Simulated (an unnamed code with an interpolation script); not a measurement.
# Density of states of Tl₂SnCl₆: LDA and G₀W₀

Tl₂SnCl₆ in the cubic space group Fm3̄m; a = 9.970 Å. LDA levels and G₀W₀ quasiparticle levels, both computed with an electronic-structure code and interpolated to a dense mesh through Wannier functions; each level is drawn as a Gaussian (σ = 0.21 eV), and only the bands next to the gap are shown, the empty ones as far up as the interpolation can be trusted.

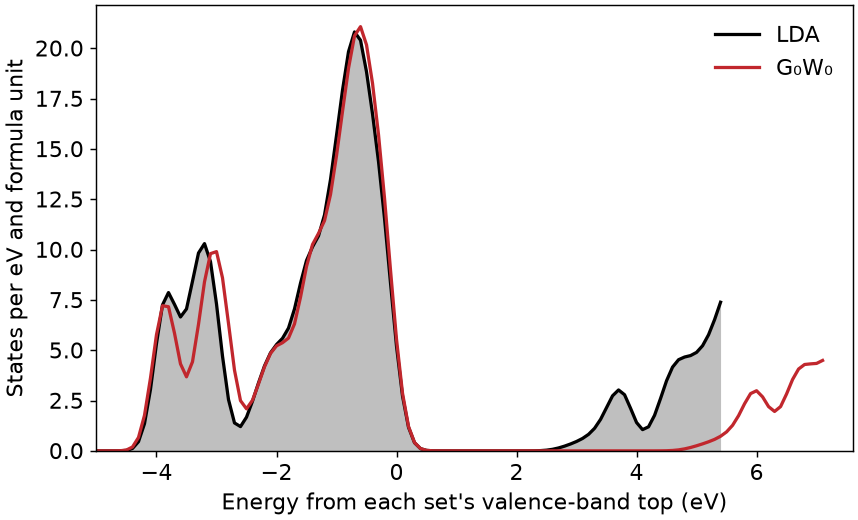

The quasiparticle correction widens the gap from 2.66 to 4.81 eV. The filled bands in the plot are 3.99 eV wide in LDA and 4.05 eV in G₀W₀. Spin–orbit coupling is left out. It splits the 6p states of Tl by over 1 eV, which narrows such gaps, often by several tenths of an eV. Basis and mesh are finite, so the G₀W₀ gap isn't fully converged. It also depends on the LDA levels that it starts from.

Wall times in the study that this comes from, which may hold more runs than are used here (LDA, Tl2SnCl6, 9 atoms, k-mesh 4×4×4, cutoff 420 eV), all on 1 × NVIDIA H100 80GB HBM3 (shared by up to 6 runs) with 2 threads of AMD EPYC 7R13 (Zen 3), shared host:

| run | empty bands | screening cutoff | frequencies | wall time |
| --- | --- | --- | --- | --- |
| SCF and Wannier overlaps | – | – | – | 33 s |
| G0W0 | 1033 | 150 eV | contour deformation | 1.8 min |
